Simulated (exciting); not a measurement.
# Electron–core-hole interaction in the O K spectrum of BaO, part 3 of 3

How far do the exchange and direct terms reshape the O K edge of BaO?

exciting sodium; X-ray absorption, core-level Bethe-Salpeter equation, exchange and statically screened direct term, Tamm-Dancoff, all-electron LAPW+lo LDA.

So far. Step 6 (Exchange alone): Maxima (height): 4.1 eV (0.52), 5.8 eV (0.51), 7.4 eV (0.81), 8.9 eV (0.69) and 20.2 eV (0.59); 3 lower ones aren't listed. Against the independent-particle run the r.m.s. difference is 3 %. Step 7 (Direct term alone): Maxima (height): 1.2 eV (1.05), 3.1 eV (0.62), 4.6 eV (0.75), 5.9 eV (0.64) and 17.8 eV (0.46); 4 lower ones aren't listed. The spectrum differs from the singlet run by 4 % r.m.s. The highest maximum lies at 1.2 eV (1.05), against 1.2 eV (1.00).

The database entry behind the starting cell differs from later determinations by our own check (about 0.7 % short), so it need not match the best structure at ambient conditions.

## Step 9: Local-field cutoff

Changed against the first singlet run: cutoff of the kernels (bohr⁻¹) from 3 to 2.

File input.xml:

```
<input>
  <title>BaO</title>
  <structure speciespath="." autormt="false" epslat="1.0e-5">
    <crystal>
      <basevect>0.0000000000 5.1967468418 5.1967468418</basevect>
      <basevect>5.1967468418 0.0000000000 5.1967468418</basevect>
      <basevect>5.1967468418 5.1967468418 0.0000000000</basevect>
    </crystal>
    <species speciesfile="Ba.xml" rmt="2.464">
      <atom coord="0.0000000000 0.0000000000 0.0000000000"/>
    </species>
    <species speciesfile="O.xml" rmt="2.300">
      <atom coord="0.5000000000 0.5000000000 0.5000000000"/>
    </species>
  </structure>
  <groundstate do="skip" xctype="LDA_PW" ngridk="4 4 4" rgkmax="7" gmaxvr="14" nempty="8" swidth="0.001" maxscl="100" epsengy="1e-5"/>
  <xs xstype="BSE" ngridk="5 5 5" ngridq="5 5 5" vkloff="0.097 0.273 0.493" rgkmax="7" nempty="33" gqmax="2" lmaxapwwf="5" lmaxemat="2" broad="0.01654" tevout="true">
    <energywindow intv="17.984 19.601" points="439"/>
    <screening screentype="full" nempty="50"/>
    <BSE xas="true" xasspecies="2" xasatom="1" xasedge="K" bsetype="singlet" nstlxas="1 29"/>
    <qpointset>
      <qpoint>0 0 0</qpoint>
    </qpointset>
    <plan>
      <doonly task="xsgeneigvec"/>
      <doonly task="screen"/>
      <doonly task="scrcoulint"/>
      <doonly task="exccoulint"/>
    </plan>
  </xs>
</input>
```

Started as:

```sh
OMP_NUM_THREADS=1 mpirun -n 2 exciting
```

Numbers of over 12 decimals in the logs are rounded to 6 here.

What it wrote:

```text
| EXCITING SODIUM started for task xsgeneigvec ( 301)                          =
One-shot GS runs for BSE calculations
One-shot GS runs for k+qmt/2 grids
Info(xsgeneigvec): Generating eigenvectors for Q-point      1
Info(xsgeneigvec): Generation of eigenvectors finished
| EXCITING SODIUM started for task screen ( 430)                               =
Info(screenlauncher): Calculating screening for unshifted q-grid.
Info(screenlauncher): Number of q points:      10
Info(screenlauncher): lowest (partially)  unoccupied state:     14
Info(screenlauncher): highest (partially) occupied state  :     13
Info(screenlauncher): number of occupied states considered:   13
Info(screenlauncher): number of unoccupied states considered:   51
Info(screenlauncher): Starting loop over q-points
Info(screenlauncher): Screening for unshifted q-grid finished
Info(screenlauncher): Screening finished
| EXCITING SODIUM started for task scrcoulint ( 440)                           =
Info(scrcoulintlauncher): Setting up screened Coulomb interaction matrix W.
Info(scrcoulintlauncher): Using momentum transfer vectors from list :   1 to  1
Info(scrcoulintlauncher): Calculating screened Coulomb interaction matrix W
Info(scrcoulintlauncher): Momentum transfer list index: iqmt=  1
Info(scrcoulintlauncher): Momentum transfer: vqmtl=   0.000   0.000   0.000
Info(scrcoulintlauncher): Calculating RR block of W
Info(scrcoulint): Inspecting occupations...
Info(setranges_modxs): Number of non-reduced k-points:      125
Info(setranges_modxs): Number of states considered:       47
Info(setranges_modxs): Number of (partially) occupied states:        2
Info(setranges_modxs): Highest (partially) occupied states:       13
Info(setranges_modxs): Number of (partially) unoccupied states:       34
Info(setranges_modxs): Lowest (partially) unoccupied states:       14
Info(scrcoulint): Selecting transitions...
Info(select_transitions): Inspecting transitions in the  band interval:
  lowest occupied state:   1
  highest occupied state:   2
  lowest unoccupied state:  14
  highest unoccupied state:  42
  Opening gap with a scissor of:      0.000/H      0.000/eV
Info(select_transitions): Number of participating transitions:    7250
Info(scrcoulint): Size of file SCCLI will be about     0.394754 GB
Info(scrcoulint): Using q-grid
Info(scrcoulint): Number of reduced q-points:     10
Info(scrcoulint): Number of non-reduced q-points:    125
```

The job ended after 9.7 min (2 MPI ranks of Arm Neoverse N1, shared host).

The run was cut off at its time limit.

## Step 10: From independent particles to the full kernel

| level | curve passes 0.15 (eV) | highest maximum (eV) | its height |
| --- | --- | --- | --- |
| IP | 1.4 | 7.4 | 0.82 |
| RPA | 1.5 | 7.4 | 0.81 |
| direct only | -0.6 | 1.2 | 1.05 |
| singlet | -0.6 | 1.2 | 1.00 |

| E (eV) | IP | RPA | direct only | singlet |
| --- | --- | --- | --- | --- |
| -3.0 | 0.01 | 0.01 | 0.03 | 0.03 |
| -2.0 | 0.02 | 0.02 | 0.05 | 0.05 |
| -1.0 | 0.02 | 0.02 | 0.10 | 0.10 |
| 0.0 | 0.04 | 0.04 | 0.38 | 0.34 |
| 1.0 | 0.11 | 0.10 | 1.02 | 0.95 |
| 2.0 | 0.27 | 0.26 | 0.74 | 0.74 |
| 3.0 | 0.45 | 0.43 | 0.62 | 0.61 |
| 4.0 | 0.53 | 0.51 | 0.59 | 0.58 |
| 5.0 | 0.42 | 0.40 | 0.68 | 0.69 |
| 6.0 | 0.52 | 0.50 | 0.64 | 0.66 |
| 7.0 | 0.70 | 0.68 | 0.37 | 0.38 |
| 8.0 | 0.54 | 0.55 | 0.31 | 0.32 |
| 9.0 | 0.67 | 0.69 | 0.17 | 0.18 |
| 10.0 | 0.29 | 0.30 | 0.17 | 0.18 |
| 11.0 | 0.23 | 0.23 | 0.19 | 0.19 |
| 12.0 | 0.23 | 0.23 | 0.14 | 0.14 |
| 13.0 | 0.17 | 0.17 | 0.14 | 0.14 |
| 14.0 | 0.17 | 0.18 | 0.18 | 0.19 |
| 15.0 | 0.21 | 0.21 | 0.13 | 0.13 |
| 16.0 | 0.13 | 0.13 | 0.20 | 0.20 |
| 17.0 | 0.18 | 0.18 | 0.41 | 0.41 |
| 18.0 | 0.30 | 0.30 | 0.45 | 0.46 |
| 19.0 | 0.44 | 0.43 | 0.35 | 0.37 |
| 20.0 | 0.57 | 0.58 | 0.20 | 0.21 |
| 21.0 | 0.37 | 0.39 | 0.12 | 0.12 |
| 22.0 | 0.19 | 0.20 | 0.11 | 0.12 |
| 23.0 | 0.17 | 0.18 | 0.12 | 0.12 |
| 24.0 | 0.16 | 0.17 | 0.15 | 0.15 |
| 25.0 | 0.21 | 0.21 | 0.20 | 0.20 |
| 26.0 | 0.26 | 0.27 | 0.18 | 0.19 |

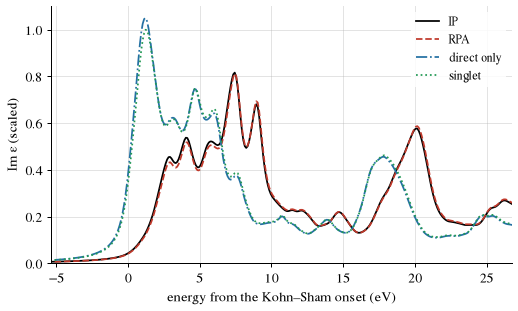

The spectrum at each level.

## Step 11: Summary of results

| Property | Result |
| --- | --- |
| absorber and edge | O K, atom 2 |
| surroundings | 6 Ba at 2.75 Å (octahedral, site symmetry m-3m) |
| first bright state | -0.10 eV from the Kohn–Sham onset, on this mesh |
| highest maximum | 1.2 eV |
| cost of the BSE run | 62 min on 2 MPI ranks of Arm Neoverse N1, shared host; the last task ran on as many threads |

**Reading.** Is a core exciton bound? Undecided on this mesh: the first bright state (over 5 % of the brightest) lies at -0.10 eV from the Kohn–Sham onset and at -0.17 eV from the lowest bare transition of its own mesh; weaker or dark states reach down to -0.47 eV. Changing the half width (eV) from 0.45 to 0.11 alters the spectrum by 26 % r.m.s. Exchange alone changes the independent-particle spectrum by 3 % r.m.s. Leaving exchange out of the full kernel changes the spectrum by 4 % r.m.s. A mesh of 125 points doesn't converge binding energies. The kernel cutoff is low for a compact core orbital, so the effect of exchange is a lower bound. The zero comes from the unshifted 4×4×4 ground-state mesh; it is exact only where the band minimum lies on that mesh. The Kohn–Sham onset, 501 eV, is no photon energy: the scale needs a rigid shift. Bands and screening come from semilocal DFT, whose small gap overscreens. Vibrations and energy-dependent lifetimes are left out. The structure is a published determination, not relaxed.

[Banner, clock and machine lines of the logs are left out without a mark of their own.]

[Logs are printed without paths, hosts, clocks, repeated set-up lines and the standing remarks that a program may print on its own settings, such as how far it seeks lower states.]

[Hosts, paths, dates, database ids (printed as entryN), source tags and the programs' standing remarks are cut or masked in the printed files.]
